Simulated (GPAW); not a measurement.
**CdTe: convergence and level of theory in optics**

How far do the settings move the optical read-outs of CdTe? The cell comes from an older database entry, whose edges can differ from later determinations, mostly by under a per cent.

Method: DFT, LDA, plane-wave PAW (GPAW data sets), scalar-relativistic, RPA, optical limit, in GPAW 26.7.0.

The database entry behind the starting cell differs from later determinations by our own check (an axis about 1.1 % short against later determinations), so it need not match the best structure at ambient conditions.

## Step 1: Set-up

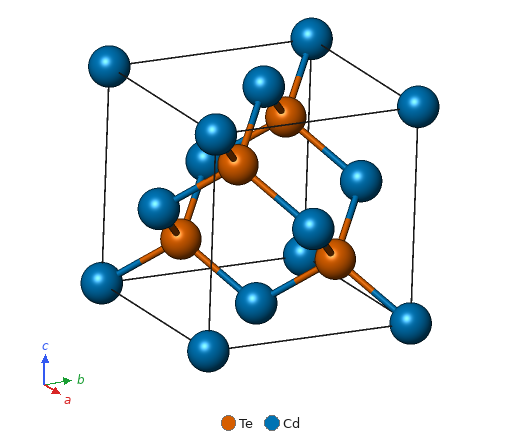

The starting structure, seen slightly off an axis (tellurium orange, cadmium blue). This picture shows the conventional cell, with its axes. Bonds to atoms that aren't drawn are left out. Some periodic images of atoms are drawn too.

As a file:

```xyz
2
Lattice="0.0000 3.2050 3.2050 3.2050 0.0000 3.2050 3.2050 3.2050 0.0000" Properties=species:S:1:pos:R:3 pbc="T T T"
Te    4.8075    4.8075    4.8075
Cd    0.0000    0.0000    0.0000
```

## Step 2: Bands for the response

The response needs many more empty bands than the density does.

This step: DFT, LDA, plane-wave PAW (GPAW data sets), scalar-relativistic, bands at fixed density (GPAW 26.7.0).

Contents of nscf.py:

```python
from ase.dft.bandgap import bandgap
from gpaw import GPAW, FermiDirac

calc = GPAW('gs.gpw').fixed_density(kpts={'size': (12, 12, 12), 'gamma': True}, nbands=25, convergence={'bands': 19},
                                    occupations=FermiDirac(0.001), txt='nscf.txt')
print('gap (eV)', bandgap(calc, output=None)[0])
print('direct gap (eV)', bandgap(calc, direct=True, output=None)[0])
calc.write('full.gpw', mode='all')
```

Command:

```console
> OMP_NUM_THREADS=1 python nscf.py
```

Numbers of over 12 decimals in the logs are rounded to 6 here.

Output:

```text
Diagonalizing LCAO Hamiltonian
Converting LCAO to pw mode
convergence criteria:
- Maximum integral of absolute [eigenst]ate change: 4e-08 eV^2 / valence electron
maximum number of iterations: 150

SCF iterations
|iter     |      energy | eigst |  dens |
|iter:   1||             | +2.44 |       |
|iter:   2||             | +0.74 |       |
|iter:   3||             | -0.89 |       |
[...]
|iter:   7||             | -6.33 |       |
|iter:   8||             | -7.37 |       |
|iter:   9||             | -8.06c|       |
SCF steps: 9
  __  _  _
 | _ |_)|_||  |
 |__||  | ||/\| - 26.7.0

Versions:
  Python: 3.12.14
  ASE:    3.29.0
  Numpy:  2.5.5
  Scipy:  1.18.1
  Libxc:  7.0.0

Input parameters:
  mode=PW(ecut=450.000000),
  convergence={'bands': 19},
  gpts=array([24, 24, 24]),
  kpts=MonkhorstPack(size=(12, 12, 12), gamma=True),
  maxiter=150,
  nbands=25,
  occupations=Occupations(name='fermi-dirac', width=0.001, fixmagmom=False),
  parallel={},
  xc=XC(name='LDA')

--- standard output ---
gap (eV) 0.608016
direct gap (eV) 0.608016
```

Elapsed: 41 s, on 1 thread of Arm Neoverse V2, shared host; peak memory 0.21 GiB.

Numbers from this step:

| Item | Value |
| --- | --- |
| gap on the k-mesh | 0.6080 eV |
| direct gap on the mesh | 0.6080 eV |

## Step 3: Dielectric function, RPA

Transitions between filled and empty bands, summed over the zone, give the optical response, so mesh, band count and broadening shape it.

The induced potential is part of this response.

This step: DFT, LDA, plane-wave PAW (GPAW data sets), scalar-relativistic, RPA, optical limit (GPAW 26.7.0).

Contents of df.py:

```python
from gpaw.response.df import DielectricFunction

df = DielectricFunction('full.gpw', frequencies={'type': 'nonlinear', 'domega0': 0.03, 'omega2': 8},
                        ecut=50,
                        eta=0.15,
                        nbands=19,
                        txt='df.txt')
for direction in ['x']:
    df.get_dielectric_function(xc='RPA', direction=direction, filename=f'df_{direction}.csv')
```

Command:

```console
> OMP_NUM_THREADS=1 python df.py
```

Output:

```text
Using integrator: PointIntegrator
NonLinearFrequencyDescriptor(from 0.000 to 26.774 eV, 375 points)
Nonperiodic BCs:  [False False False]
Using integrator: PointIntegrator
NonLinearFrequencyDescriptor(from 0.000 to 26.774 eV, 375 points)
Nonperiodic BCs:  [False False False]

Calculating chi0 body with:
    Ground state adapter containing:
    Number of spins: 1
    Number of kpoints: 1728
    Number of irreducible kpoints: 72
    Number of completely occupied states: 9
    Number of partially occupied states: 9

    Linear response parametrization:
    q_c: [0.0, 0.0, 0.0]
[...]
Calculating chi0 optical extensions with:
    Ground state adapter containing:
    Number of spins: 1
    Number of kpoints: 1728
    Number of irreducible kpoints: 72
    Number of completely occupied states: 9
    Number of partially occupied states: 9

    Linear response parametrization:
    Number of frequency points: 375
    Planewave cutoff: 50.0
    Number of bands: 19
    Number of planewaves: 59
    Broadening (eta): 0.15
Integrating chi0 head and wings.

Symmetries of q_c:
    Direct symmetries (Uq -> q): 24
    Indirect symmetries (TUq -> q): 24
In total 48 allowed symmetries.

72 groups of equivalent kpoints. 95.833333% reduction.

Integral kind: spectral function wings
```

It took 7.7 s on 1 thread; peak memory 0.28 GiB.

This step gave:

- electronic dielectric constant ε∞, mean over x, y and z (by symmetry where fewer were run): 9.467

The Im ε, E ∥ x has structure finer than the step of the table below, so its rows give means over 0.5 eV, whole bins alone (the curve runs from 0 to 10.6 eV). Peaks (eV: height): 0.62: 2.68, 2.98: 8.19, 4.42: 12.9, 6.02: 6.89.

Sum at mesh points, not converged in k; values under the direct gap are tails of Lorentzian lines. The Im ε, E ∥ x by photon energy; means over each step:

```
photon energy (eV)  Im ε, E ∥ x
               0.5         1.60
               1.0         1.35
               1.5         2.36
               2.0         3.30
               2.5         6.17
               3.0         7.40
               3.5         6.45
               4.0         6.98
               4.5         11.1
               5.0         8.50
               5.5         5.37
               6.0         6.42
               6.5         4.70
               7.0         3.77
               7.5         3.08
               8.0         2.27
               8.5         1.84
               9.0         1.51
               9.5         1.40
              10.0         1.12
```

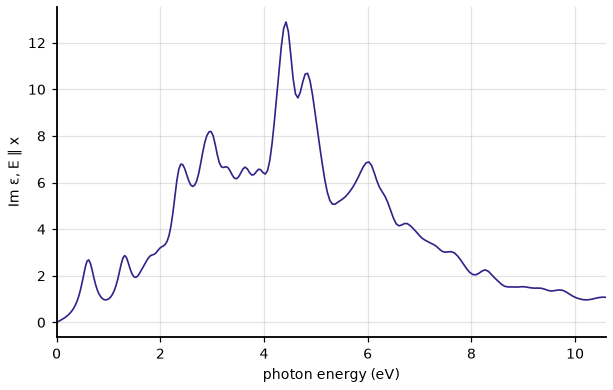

Im ε, E ∥ x, plotted against photon energy.

## Step 4: Bootstrap kernel with scissors of 1 eV

A long-range kernel whose strength is iterated with ε.

This step: DFT, LDA, plane-wave PAW (GPAW data sets), scalar-relativistic, linear-response TDDFT with the bootstrap kernel, optical limit (GPAW 26.7.0).

Changes to df.py since step 3:

```diff
@@ -6,4 +6,5 @@
                         nbands=19,
+                        eshift=1,
                         txt='df.txt')
 for direction in ['x']:
-    df.get_dielectric_function(xc='RPA', direction=direction, filename=f'df_{direction}.csv')
+    df.get_dielectric_function(xc='Bootstrap', direction=direction, filename=f'df_{direction}.csv')
```

Command:

```console
> OMP_NUM_THREADS=1 python df.py
```

Output:

```text
Using integrator: PointIntegrator
NonLinearFrequencyDescriptor(from 0.000 to 26.774 eV, 375 points)
Nonperiodic BCs:  [False False False]
Using integrator: PointIntegrator
NonLinearFrequencyDescriptor(from 0.000 to 26.774 eV, 375 points)
Nonperiodic BCs:  [False False False]

Calculating chi0 body with:
    Ground state adapter containing:
    Number of spins: 1
    Number of kpoints: 1728
    Number of irreducible kpoints: 72
    Number of completely occupied states: 9
    Number of partially occupied states: 9

    Linear response parametrization:
    q_c: [0.0, 0.0, 0.0]
[...]
Calculating chi0 optical extensions with:
    Ground state adapter containing:
    Number of spins: 1
    Number of kpoints: 1728
    Number of irreducible kpoints: 72
    Number of completely occupied states: 9
    Number of partially occupied states: 9

    Linear response parametrization:
    Number of frequency points: 375
    Planewave cutoff: 50.0
    Number of bands: 19
    Number of planewaves: 59
    Broadening (eta): 0.15
Integrating chi0 head and wings.

Symmetries of q_c:
    Direct symmetries (Uq -> q): 24
    Indirect symmetries (TUq -> q): 24
In total 48 allowed symmetries.

72 groups of equivalent kpoints. 95.833333% reduction.

Integral kind: spectral function wings
```

The job ended after 7.7 s (1 thread; peak memory 0.28 GiB).

This step gave:

* electronic dielectric constant ε∞, mean over x, y and z (by symmetry where fewer were run): 7.973
* main peak of Im epsilon, first axis: 5.366 eV

The Im ε has structure finer than the step of the table below, so its rows give means over 0.5 eV, whole bins alone (the curve runs from 0 to 10.6 eV). Peaks (eV: height): base run 0.62: 2.68, 2.98: 8.19, 4.42: 12.9, 6.02: 6.89; bootstrap kernel with scissors of 1 eV 1.59: 3.60, 3.89: 10.00, 5.37: 14.0, 6.99: 6.48.

The runs together. Table of Im ε by photon energy; means over each step:

```
photon energy (eV)  base run  bootstrap kernel with scissors of 1 eV
               0.5      1.60                                   0.106
               1.0      1.35                                   0.361
               1.5      2.36                                    2.24
               2.0      3.30                                    1.88
               2.5      6.17                                    3.19
               3.0      7.40                                    4.63
               3.5      6.45                                    8.20
               4.0      6.98                                    8.96
               4.5      11.1                                    7.52
               5.0      8.50                                    8.50
               5.5      5.37                                    11.6
               6.0      6.42                                    7.69
               6.5      4.70                                    5.15
               7.0      3.77                                    6.03
               7.5      3.08                                    4.25
               8.0      2.27                                    3.44
               8.5      1.84                                    2.83
               9.0      1.51                                    2.10
               9.5      1.40                                    1.71
              10.0      1.12                                    1.43
```

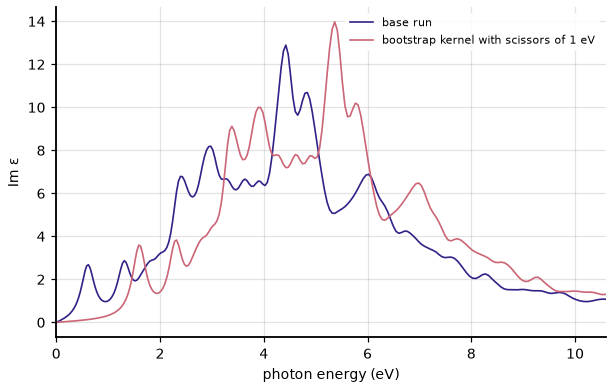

Im ε against photon energy.

ε∞ goes from 9.47 to 7.97, at about the same cost with the bands' step included (this step alone took 7.7 s, against 7.7 s). Kernel and scissors change together here, so their effects are mixed.

## Step 5: Broadening, 0.5 eV

The broadening is typed; it stands in for lifetimes and for the finite mesh, and it sets peak heights.

This step: DFT, LDA, plane-wave PAW (GPAW data sets), scalar-relativistic, RPA, optical limit (GPAW 26.7.0).

Contents of df.py:

```python
from gpaw.response.df import DielectricFunction

df = DielectricFunction('full.gpw', frequencies={'type': 'nonlinear', 'domega0': 0.03, 'omega2': 8},
                        ecut=50,
                        eta=0.5,
                        nbands=19,
                        txt='df.txt')
for direction in ['x']:
    df.get_dielectric_function(xc='RPA', direction=direction, filename=f'df_{direction}.csv')
```

Command:

```console
> OMP_NUM_THREADS=1 python df.py
```

Output:

```text
Using integrator: PointIntegrator
NonLinearFrequencyDescriptor(from 0.000 to 26.774 eV, 375 points)
Nonperiodic BCs:  [False False False]
Using integrator: PointIntegrator
NonLinearFrequencyDescriptor(from 0.000 to 26.774 eV, 375 points)
Nonperiodic BCs:  [False False False]

Calculating chi0 body with:
    Ground state adapter containing:
    Number of spins: 1
    Number of kpoints: 1728
    Number of irreducible kpoints: 72
    Number of completely occupied states: 9
    Number of partially occupied states: 9

    Linear response parametrization:
    q_c: [0.0, 0.0, 0.0]
[...]
Calculating chi0 optical extensions with:
    Ground state adapter containing:
    Number of spins: 1
    Number of kpoints: 1728
    Number of irreducible kpoints: 72
    Number of completely occupied states: 9
    Number of partially occupied states: 9

    Linear response parametrization:
    Number of frequency points: 375
    Planewave cutoff: 50.0
    Number of bands: 19
    Number of planewaves: 59
    Broadening (eta): 0.5
Integrating chi0 head and wings.

Symmetries of q_c:
    Direct symmetries (Uq -> q): 24
    Indirect symmetries (TUq -> q): 24
In total 48 allowed symmetries.

72 groups of equivalent kpoints. 95.833333% reduction.

Integral kind: spectral function wings
```

Wall time 7.7 s (1 thread); peak memory 0.28 GiB.

This step gave:

```
electronic dielectric constant ε∞, mean over x, y and z (by symmetry where fewer were run) : 8.837
```

The Im ε has structure finer than the step of the table below, so its rows give means over 0.5 eV, whole bins alone (the curve runs from 0 to 10.6 eV). Peaks (eV: height): base run 0.62: 2.68, 2.98: 8.19, 4.42: 12.9, 6.02: 6.89; broadening, 0.5 eV 4.52: 8.27.

The runs together. Im ε against photon energy; means over each step:

```
photon energy (eV)  base run  broadening, 0.5 eV
               0.5      1.60                1.01
               1.0      1.35                1.65
               1.5      2.36                2.42
               2.0      3.30                3.56
               2.5      6.17                5.10
               3.0      7.40                6.02
               3.5      6.45                6.24
               4.0      6.98                7.02
               4.5      11.1                8.14
               5.0      8.50                7.21
               5.5      5.37                5.86
               6.0      6.42                5.44
               6.5      4.70                4.59
               7.0      3.77                3.73
               7.5      3.08                3.06
               8.0      2.27                2.46
               8.5      1.84                2.00
               9.0      1.51                1.68
               9.5      1.40                1.47
              10.0      1.12                1.27
```

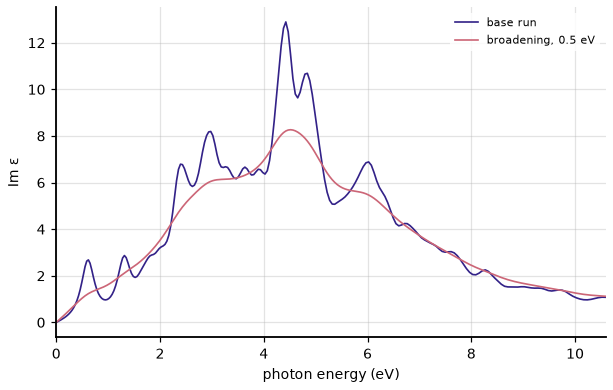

Im ε, plotted against photon energy.

ε∞ goes from 9.47 to 8.84, at about the same cost with the bands' step included (this step alone took 7.7 s, against 7.7 s).

[end of part 1 of 2]

[Machine, clock and banner lines and Python warnings are left out of the logs.]

[Logs are printed without paths, hosts, clocks, repeated set-up lines and the standing remarks that a program may print on its own settings, such as how far it seeks lower states.]

[Hosts, paths, dates, database ids (printed as entryN), source tags and the programs' standing remarks are cut or masked in the printed files.]
